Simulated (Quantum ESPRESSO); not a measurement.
# Titanium (P6_3/mmc): phonons by level of theory, part 2 of 4

Wanted: the same phonon run on Titanium (P6_3/mmc) at several levels.

Quantum ESPRESSO 7.5; DFT LDA, scalar-relativistic, plane waves, PseudoDojo norm-conserving pseudopotentials.

So far. Step 2 (A first look): No gap opens on this mesh, so smearing is kept; the start stands at -9.9 GPa. Step 4 (Self-consistent run for the response): The cell stands at 0.009 GPa, close enough for phonons.

### Step 5. Zone-centre response

At q = 0 one unit cell holds all displacements; symmetry groups them into irreducible representations that are solved one by one. With smeared occupations no response to a homogeneous field can be asked.

The input, ph.in:

```
phonons
&INPUTPH
  prefix       = 'x'
  outdir       = './tmp'
  fildyn       = 'g.dyn'
  tr2_ph       = 1.0d-18
  alpha_mix(1) = 0.4
  nmix_ph      = 8
/
0.000000000000 0.000000000000 0.000000000000
```

Launch:

```bash
OMP_NUM_THREADS=1 mpirun -n 4 ph.x -nk 4 -in ph.in > ph.out
```

Output:

```text
[banners, grids, parts of the stress and lines that vanish by symmetry left out]
[banner, memory and clock lines left out]
Program PHONON v.7.5

     ./tmp/x.save/

     IMPORTANT: XC functional enforced from input :
     Exchange-correlation= PW
                           (   1   4   0   0   0   0   0)
     Any further DFT definition will be discarded
     Please, verify this is what you really want

     G-vector sticks info

     Reading collected, re-writing distributed wavefunctions in ./tmp/

     Number and degeneracy of irreps per q-point
       N         xq(1)         xq(2)         xq(3)   N irreps
       1   0.000000000   0.000000000   0.000000000       4
        1   2   1   2

     Calculation of q =    0.0000000   0.0000000   0.0000000

Possibly too few bands at point    5   0.00000   0.00000  -0.31639

Possibly too few bands at point   10   0.00000   0.07217  -0.31639

     phonons

     bravais-lattice index     =            4
     lattice parameter (alat)  =       5.4160  a.u.
     unit-cell volume          =     217.4257 (a.u.)^3
     number of atoms/cell      =            2
     number of atomic types    =            1
     kinetic-energy cut-off    =      84.0000  Ry
     charge density cut-off    =     336.0000  Ry
     convergence threshold     =      1.0E-18
     beta                      =       0.4000
     number of iterations used =            8
     Exchange-correlation= PW
                           (   1   4   0   0   0   0   0)

     celldm(1)=    5.41597  celldm(2)=    0.00000  celldm(3)=    1.58034
     celldm(4)=    0.00000  celldm(5)=    0.00000  celldm(6)=    0.00000

     crystal axes: (cart. coord. in units of alat)
               a(1) = (  1.0000  0.0000  0.0000 )
               a(2) = ( -0.5000  0.8660  0.0000 )
               a(3) = (  0.0000  0.0000  1.5803 )

     reciprocal axes: (cart. coord. in units 2 pi/alat)
               b(1) = (  1.0000  0.5774 -0.0000 )
               b(2) = (  0.0000  1.1547  0.0000 )
               b(3) = (  0.0000 -0.0000  0.6328 )

     Atoms inside the unit cell:

     Cartesian axes

     site n.  atom      mass           positions (alat units)
        1  Ti     47.8670   tau(    1) = (   -0.00000    0.57735    0.39509  )
        2  Ti     47.8670   tau(    2) = (    0.50000    0.28868    1.18526  )

     Computing dynamical matrix for
                    q = (   0.0000000   0.0000000   0.0000000 )

     25 Sym.Ops. (with q -> -q+G )

     G cutoff =  249.6504  (  22585 G-vectors)     FFT grid: ( 32, 32, 50)

     number of k points=   150  Marzari-Vanderbilt smearing, width (Ry)=  0.0200

     PseudoPot. # 1 for Ti read from file:
     ./pseudo/Ti.upf
     Pseudo is Norm-conserving + core correction, Zval = 12.0
     Using radial grid of 1568 points,  6 beta functions with:
                l(1) =   0
                l(2) =   0
                l(3) =   1
                l(4) =   1
                l(5) =   2
                l(6) =   2

     Mode symmetry, D_6h(6/mmm) point group:

     Atomic displacements:
     There are    4 irreducible representations

     Representation     1      1 modes -  To be done

     Representation     2      2 modes -  To be done

     Representation     3      1 modes -  To be done

     Representation     4      2 modes -  To be done

     Alpha used in Ewald sum =   2.8000

     Representation #   1 mode #   1

     Self-consistent Calculation
      iter #   1   av.it.:   9.7
      thresh= 1.000E-02 alpha_mix =  0.400 |ddv_scf|^2 =  5.084E-04
      iter #   2   av.it.:  11.7
      thresh= 2.255E-03 alpha_mix =  0.400 |ddv_scf|^2 =  8.305E-05
      iter #   3   av.it.:  11.0
      thresh= 9.113E-04 alpha_mix =  0.400 |ddv_scf|^2 =  1.465E-07
      iter #   4   av.it.:  13.2
      thresh= 3.827E-05 alpha_mix =  0.400 |ddv_scf|^2 =  3.906E-09
      iter #   5   av.it.:  12.9
      thresh= 6.250E-06 alpha_mix =  0.400 |ddv_scf|^2 =  3.486E-10
      iter #   6   av.it.:  13.6
      thresh= 1.867E-06 alpha_mix =  0.400 |ddv_scf|^2 =  3.214E-12
      iter #   7   av.it.:  13.2
      thresh= 1.793E-07 alpha_mix =  0.400 |ddv_scf|^2 =  5.828E-15
      iter #   8   av.it.:  13.2
      thresh= 7.634E-09 alpha_mix =  0.400 |ddv_scf|^2 =  1.390E-15
      iter #   9   av.it.:  13.2
      thresh= 3.728E-09 alpha_mix =  0.400 |ddv_scf|^2 =  6.361E-19

     End of self-consistent calculation

     Convergence has been achieved

     Representation #   2 modes #   2   3

     Self-consistent Calculation
      iter #   1   av.it.:   8.9
      thresh= 1.000E-02 alpha_mix =  0.400 |ddv_scf|^2 =  5.401E-06
      iter #   2   av.it.:  13.2
      thresh= 2.324E-04 alpha_mix =  0.400 |ddv_scf|^2 =  3.764E-07
      iter #   3   av.it.:  13.5
      thresh= 6.135E-05 alpha_mix =  0.400 |ddv_scf|^2 =  4.463E-09
      iter #   4   av.it.:  15.0
      thresh= 6.681E-06 alpha_mix =  0.400 |ddv_scf|^2 =  5.087E-11
      iter #   5   av.it.:  14.3
      thresh= 7.132E-07 alpha_mix =  0.400 |ddv_scf|^2 =  6.230E-12
[...]
End of self-consistent calculation

     Convergence has been achieved

     Representation #   3 mode #   4

     Self-consistent Calculation
[...]
End of self-consistent calculation

     Convergence has been achieved

     Representation #   4 modes #   5   6

     Self-consistent Calculation
[...]
iter #   3   av.it.:  13.2
      thresh= 5.814E-05 alpha_mix =  0.400 |ddv_scf|^2 =  5.173E-09
      iter #   4   av.it.:  14.7
      thresh= 7.192E-06 alpha_mix =  0.400 |ddv_scf|^2 =  3.424E-11
      iter #   5   av.it.:  15.0
      thresh= 5.852E-07 alpha_mix =  0.400 |ddv_scf|^2 =  4.336E-12
      iter #   6   av.it.:  14.4
      thresh= 2.082E-07 alpha_mix =  0.400 |ddv_scf|^2 =  5.284E-13
      iter #   7   av.it.:  14.6
      thresh= 7.269E-08 alpha_mix =  0.400 |ddv_scf|^2 =  3.635E-15
      iter #   8   av.it.:  15.5
      thresh= 6.029E-09 alpha_mix =  0.400 |ddv_scf|^2 =  9.822E-18
      iter #   9   av.it.:  15.4
      thresh= 3.134E-10 alpha_mix =  0.400 |ddv_scf|^2 =  9.079E-19

     End of self-consistent calculation

     Convergence has been achieved

     Number of q in the star =    1
     List of q in the star:
          1   0.000000000   0.000000000   0.000000000

     Diagonalizing the dynamical matrix

     q = (    0.000000000   0.000000000   0.000000000 )

 **************************************************************************
     freq (    1) =       0.052874 [THz] =       1.763671 [cm-1]
     freq (    2) =       0.052874 [THz] =       1.763671 [cm-1]
     freq (    3) =       0.056760 [THz] =       1.893304 [cm-1]
     freq (    4) =       3.455344 [THz] =     115.257855 [cm-1]
     freq (    5) =       3.455344 [THz] =     115.257855 [cm-1]
     freq (    6) =       6.305533 [THz] =     210.329952 [cm-1]
 **************************************************************************

     Mode symmetry, D_6h(6/mmm) point group:

     freq (   1-   2) =          1.8  [cm-1]   --> E_1u            I
     freq (   3-   3) =          1.9  [cm-1]   --> A_2u            I
     freq (   4-   5) =        115.3  [cm-1]   --> E_2g            R
     freq (   6-   6) =        210.3  [cm-1]   --> B_1g
```

Elapsed: 13 min, on 4 MPI ranks of Intel Xeon at 2.50GHz (Skylake/Cascade Lake), shared host.

Numbers from this step:

```yaml
largest_acoustic_frequency_at_the_zone_centre_before_the_sum_rule: 1.89 cm⁻¹
highest_optical_zone_centre_mode_no_lo_to_term: 210.3 cm⁻¹
lowest_optical_zone_centre_mode: 115.3 cm⁻¹
```

The acoustic modes at Γ come out as far as 1.9 cm⁻¹ from zero, where they should vanish, a small numerical error.

### Step 6. Zone-centre analysis

A rigid shift of the crystal must cost nothing, but grids and finite bases break this; the acoustic sum rule is imposed before the matrix is diagonalised again.

The input, dynmat.in:

```
&INPUT
  fildyn = 'g.dyn'
  asr    = 'crystal'
  fileig = 'dynmat.eig'
/
```

Launch:

```bash
dynmat.x -in dynmat.in > dynmat.out
```

Output:

```text
[banner, memory and clock lines left out]
Program DYNMAT v.7.5

     Reading Dynamical Matrix from file g.dyn
     ...Force constants read
     ...epsilon and Z* not read (not found on file)
     Acoustic Sum Rule: || Z*(ASR) - Z*(orig)|| =    0.000000E+00
     Acoustic Sum Rule: ||dyn(ASR) - dyn(orig)||=    2.055031E-05
     A direction for q was not specified:TO-LO splitting will be absent

     Polarizability (A^3 units)
     multiply by 1.000000 for Clausius-Mossotti correction
         0.000000    0.000000    0.000000
         0.000000    0.000000    0.000000
         0.000000    0.000000    0.000000

     IR activities are in (D/A)^2/amu units

# mode   [cm-1]    [THz]      IR
    1     -0.00   -0.0000    0.0000
    2      0.00    0.0000    0.0000
    3      0.00    0.0000    0.0000
    4    115.26    3.4553    0.0000
    5    115.26    3.4553    0.0000
    6    210.33    6.3055    0.0000
```

Elapsed: 1 s, on 1 thread.

Unit eigenvectors of the mass-weighted matrix after the sum rule; no LO-TO term. Modes at Γ:

```
mode  frequency (cm⁻¹)  symmetry
   1               0.0  acoustic
   2               0.0  acoustic
   3               0.0  acoustic
   4             115.3       E2g
   5             115.3       E2g
   6             210.3       B1g
```

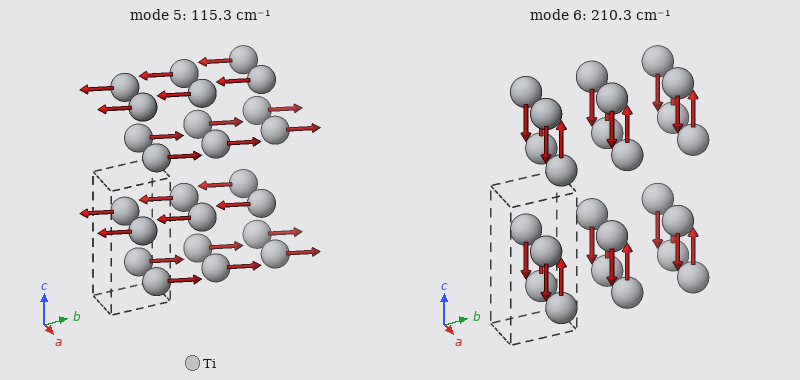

Displacement patterns of modes 5 and 6 at Γ; arrows are exaggerated. 2×3×2 cells are drawn.

The rule moves no optical mode by more than 0.1 cm⁻¹.

### Step 7. Relaxing the cell and atoms, PBE, PseudoDojo NC

Each level has its own equilibrium cell, and frequencies belong to that cell.

The potential files change with the level, under the same file names as before.

This step: DFT PBE, scalar-relativistic, plane waves, PseudoDojo norm-conserving pseudopotentials (Quantum ESPRESSO 7.5).

The input, relax.in:

```
&CONTROL
  calculation   = 'vc-relax'
  prefix        = 'x'
  outdir        = './tmp'
  pseudo_dir    = './pseudo'
  tprnfor       = .true.
  tstress       = .true.
  forc_conv_thr = 2.0d-05
  etot_conv_thr = 1.0d-07
  nstep         = 40
/
&SYSTEM
  ibrav       = 4
  celldm(1)   = 5.41597162
  celldm(3)   = 1.58034243
  nat         = 2
  ntyp        = 1
  ecutwfc     = 101
  occupations = 'smearing'
  smearing    = 'mv'
  degauss     = 0.02
/
&ELECTRONS
  conv_thr         = 1.0d-11
  mixing_beta      = 0.7
  electron_maxstep = 100
/
&IONS
/
&CELL
  press_conv_thr = 0.2
/
ATOMIC_SPECIES
 Ti     47.8670  Ti.upf
ATOMIC_POSITIONS crystal
 Ti     0.333333333   0.666666667   0.250000000
 Ti     0.666666667   0.333333333   0.750000000
K_POINTS automatic
 15 15 8 0 0 0
```

Launch:

```bash
OMP_NUM_THREADS=1 mpirun -n 4 pw.x -nk 4 -in relax.in > relax.out
```

Output:

```text
[banners, grids, parts of the stress and lines that vanish by symmetry left out]
[banner, memory and clock lines left out]
Program PWSCF v.7.5

[...]
kinetic-energy cutoff     =     101.0000  Ry
     charge density cutoff     =     404.0000  Ry
     scf convergence threshold =      1.0E-11
[...]
energy convergence thresh.=      1.0E-07
     force convergence thresh. =      2.0E-05
     press convergence thresh. =      2.0E-01
     Exchange-correlation= PBE
                           (   1   4   3   4   0   0   0)
[...]
24 Sym. Ops., with inversion, found (12 have fractional translation)
[...]
number of k points=   135  Marzari-Vanderbilt smearing, width (Ry)=  0.0200
[...]
End of self-consistent calculation
[...]
the Fermi energy is    14.6275 ev
!    total energy              =    -237.41570883 Ry
[...]
24 Sym. Ops., with inversion, found (12 have fractional translation)
[...]
number of k points=   135  Marzari-Vanderbilt smearing, width (Ry)=  0.0200
[...]
c_bands:  1 eigenvalues not converged
     c_bands:  1 eigenvalues not converged
     c_bands:  1 eigenvalues not converged
     c_bands:  2 eigenvalues not converged
[...]
c_bands:  2 eigenvalues not converged
     c_bands:  1 eigenvalues not converged
[...]
End of self-consistent calculation
[...]
the Fermi energy is    13.3644 ev
!    total energy              =    -237.42124220 Ry
[...]
convergence has been achieved in  18 iterations
[...]
atom    1 type  1   force =     0.00000000    0.00000000   -0.00000000
     atom    2 type  1   force =    -0.00000000   -0.00000000    0.00000000
     Total force =     0.000000     Total SCF correction =     0.000000
[...]
total   stress  (Ry/bohr**3)                   (kbar)     P=       -0.03
[...]
XML data file, charge density, pseudopotentials, collected wavefunctions
```

Wall time 12 min (4 MPI ranks); 43 min of CPU time.

The steps of the relaxation:

```
step  energy less that of the first step (eV)  largest force (eV/Å)  pressure (GPa)  volume (Å³)
   1                                   0.0000                0.0000            9.89        32.22
   2                                  -0.0661                0.0000            3.18        33.87
   3                                  -0.0751                0.0000            0.28        34.71
   4                                  -0.0752                0.0000            0.01        34.80
   5                                  -0.0752                0.0000            0.00        34.80
   6                                  -0.0752                0.0000           -0.01        34.80
   7                                  -0.0752                0.0000            0.00        34.80
   8                                  -0.0753                0.0000            0.00        34.80
```

```
conventional cell, symmetrised  before  after  change
                         a (Å)   2.866  2.941  +2.6 %
                         b (Å)   2.866  2.941  +2.6 %
                         c (Å)   4.529  4.647  +2.6 %
              volume (Å³/atom)   16.11  17.40  +8.0 %
```

Final coordinates:

```xyz
2
Lattice="2.9407 0.0000 0.0000 -1.4704 2.5467 0.0000 0.0000 0.0000 4.6468" Properties=species:S:1:pos:R:3 pbc="T T T"
Ti    0.0000    1.6978    1.1617
Ti    1.4704    0.8489    3.4851
```

This step gave:

- volume per atom: 17.40 Å³
- pressure: -0.003000 GPa

The volume changes by +8.0 % from the cell with which this run began.

### Step 8. Self-consistent run for the response, PBE, PseudoDojo NC

The input, scf.in:

```
&CONTROL
  calculation = 'scf'
  prefix      = 'x'
  outdir      = './tmp'
  pseudo_dir  = './pseudo'
  tprnfor     = .true.
  tstress     = .true.
/
&SYSTEM
  ibrav       = 4
  celldm(1)   = 5.55714533
  celldm(3)   = 1.58017235
  nat         = 2
  ntyp        = 1
  ecutwfc     = 84.0
  occupations = 'smearing'
  smearing    = 'mv'
  degauss     = 0.02
/
&ELECTRONS
  conv_thr         = 1.0d-12
  mixing_beta      = 0.7
  electron_maxstep = 100
/
ATOMIC_SPECIES
 Ti     47.8670  Ti.upf
ATOMIC_POSITIONS crystal
 Ti     0.333333333   0.666666667   0.250000000
 Ti     0.666666667   0.333333333   0.750000000
K_POINTS automatic
 16 16 8 0 0 0
```

Launch:

```bash
OMP_NUM_THREADS=1 mpirun -n 4 pw.x -nk 4 -in scf.in > scf.out
```

Output:

```text
[banners, grids, parts of the stress and lines that vanish by symmetry left out]
[banner, memory and clock lines left out]
Program PWSCF v.7.5

[...]
kinetic-energy cutoff     =      84.0000  Ry
     charge density cutoff     =     336.0000  Ry
     scf convergence threshold =      1.0E-12
[...]
Exchange-correlation= PBE
                           (   1   4   3   4   0   0   0)
[...]
24 Sym. Ops., with inversion, found (12 have fractional translation)
[...]
number of k points=   150  Marzari-Vanderbilt smearing, width (Ry)=  0.0200
[...]
End of self-consistent calculation
[...]
the Fermi energy is    13.3645 ev
!    total energy              =    -237.42120690 Ry
[...]
convergence has been achieved in  12 iterations
[...]
atom    1 type  1   force =    -0.00000000    0.00000000    0.00000000
     atom    2 type  1   force =     0.00000000   -0.00000000    0.00000000
     Total force =     0.000000     Total SCF correction =     0.000000
[...]
total   stress  (Ry/bohr**3)                   (kbar)     P=       -0.09
[...]
XML data file, charge density, pseudopotentials, collected wavefunctions
```

The job ended after 2.4 min (4 MPI ranks; 7.7 min of CPU time).

This step gave:

- pressure: -0.009333 GPa

### Step 9. Linear response at Γ, PBE, PseudoDojo NC

It starts from a fresh copy of the ground state of step 8.

ph.in is that of step 5.

Launch:

```bash
OMP_NUM_THREADS=1 mpirun -n 4 ph.x -nk 4 -in ph.in > ph.out
```

Output:

```text
[banners, grids, parts of the stress and lines that vanish by symmetry left out]
[banner, memory and clock lines left out]
Program PHONON v.7.5

[...]
Exchange-correlation= PBE
                           (   1   4   3   4   0   0   0)
[...]
kinetic-energy cut-off    =      84.0000  Ry
     charge density cut-off    =     336.0000  Ry
     convergence threshold     =      1.0E-18
[...]
Exchange-correlation= PBE
                           (   1   4   3   4   0   0   0)
[...]
q = (   0.0000000   0.0000000   0.0000000 )
     25 Sym.Ops. (with q -> -q+G )
     G cutoff =  262.8349  (  24375 G-vectors)     FFT grid: ( 36, 36, 54)
     number of k points=   150  Marzari-Vanderbilt smearing, width (Ry)=  0.0200
[...]
Mode symmetry, D_6h(6/mmm) point group:
[...]
Representation #   1 mode #   1
[...]
End of self-consistent calculation
     Convergence has been achieved
     Representation #   2 modes #   2   3
[...]
End of self-consistent calculation
     Convergence has been achieved
     Representation #   3 mode #   4
[...]
End of self-consistent calculation
     Convergence has been achieved
     Representation #   4 modes #   5   6
[...]
End of self-consistent calculation
     Convergence has been achieved
[...]
q = (    0.000000000   0.000000000   0.000000000 )
[...]
freq (    1) =      -0.071583 [THz] =      -2.387754 [cm-1]
     freq (    2) =      -0.042099 [THz] =      -1.404273 [cm-1]
     freq (    3) =      -0.042099 [THz] =      -1.404273 [cm-1]
     freq (    4) =       3.963142 [THz] =     132.196179 [cm-1]
     freq (    5) =       3.963142 [THz] =     132.196179 [cm-1]
     freq (    6) =       5.528745 [THz] =     184.419095 [cm-1]
[...]
Mode symmetry, D_6h(6/mmm) point group:
     freq (   1-   1) =         -2.4  [cm-1]   --> A_2u            I
     freq (   2-   3) =         -1.4  [cm-1]   --> E_1u            I
     freq (   4-   5) =        132.2  [cm-1]   --> E_2g            R
     freq (   6-   6) =        184.4  [cm-1]   --> B_1g
```

Run time: 23 min. Hardware: 4 MPI ranks; 1.5 h of CPU time.

Read from the output:

- largest acoustic frequency at the zone centre before the sum rule: -2.39 cm⁻¹
- highest optical zone-centre mode (no LO-TO term): 184.4 cm⁻¹
- lowest optical zone-centre mode: 132.2 cm⁻¹

The acoustic modes at Γ come out as far as 2.4 cm⁻¹ from zero, where they should vanish, a small numerical error.

### Step 10. Modes with the sum rule, PBE, PseudoDojo NC

dynmat.in is that of step 6.

Launch:

```bash
dynmat.x -in dynmat.in > dynmat.out
```

Output:

```text
[banner, memory and clock lines left out]
Program DYNMAT v.7.5

     Reading Dynamical Matrix from file g.dyn
     ...Force constants read
     ...epsilon and Z* not read (not found on file)
     Acoustic Sum Rule: || Z*(ASR) - Z*(orig)|| =    0.000000E+00
     Acoustic Sum Rule: ||dyn(ASR) - dyn(orig)||=    2.300175E-05
     A direction for q was not specified:TO-LO splitting will be absent

     Polarizability (A^3 units)
     multiply by 1.000000 for Clausius-Mossotti correction
         0.000000    0.000000    0.000000
         0.000000    0.000000    0.000000
         0.000000    0.000000    0.000000

     IR activities are in (D/A)^2/amu units

# mode   [cm-1]    [THz]      IR
    1     -0.00   -0.0000    0.0000
    2      0.00    0.0000    0.0000
    3      0.00    0.0000    0.0000
    4    132.20    3.9631    0.0000
    5    132.20    3.9631    0.0000
    6    184.42    5.5287    0.0000
```

It took 0.81 s on 1 thread.

Unit eigenvectors of the mass-weighted matrix after the sum rule; no LO-TO term. Modes at Γ:

```
mode  frequency (cm⁻¹)  symmetry
   1               0.0  acoustic
   2               0.0  acoustic
   3               0.0  acoustic
   4             132.2       E2g
   5             132.2       E2g
   6             184.4       B1g
```

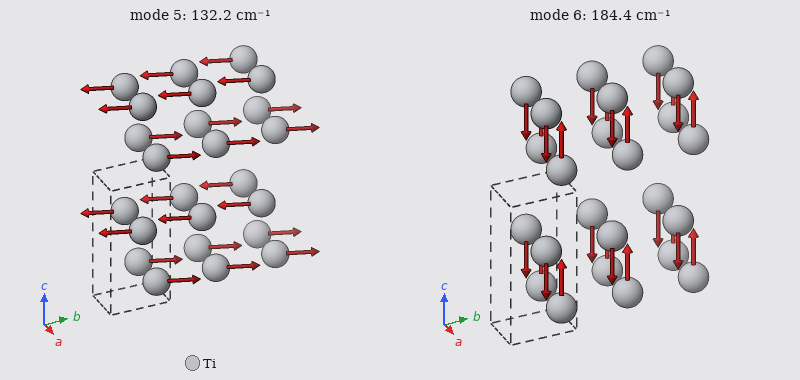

Displacement patterns of modes 5 and 6 at Γ; arrows are exaggerated. 2×3×2 cells are drawn.

With PBE and PseudoDojo NC the highest optical mode lies at 184 cm⁻¹, -12.3 % from the first level, in a cell 8.0 % larger.

(Continued in part 3 of 4.)

[Host names and launcher messages were left out of these logs when they were recorded.]

[Logs are printed without paths, hosts, clocks, repeated set-up lines and the standing remarks that a program may print on its own settings, such as how far it seeks lower states.]

[Hosts, paths, dates, database ids (printed as entryN), source tags and the programs' standing remarks are cut or masked in the printed files.]
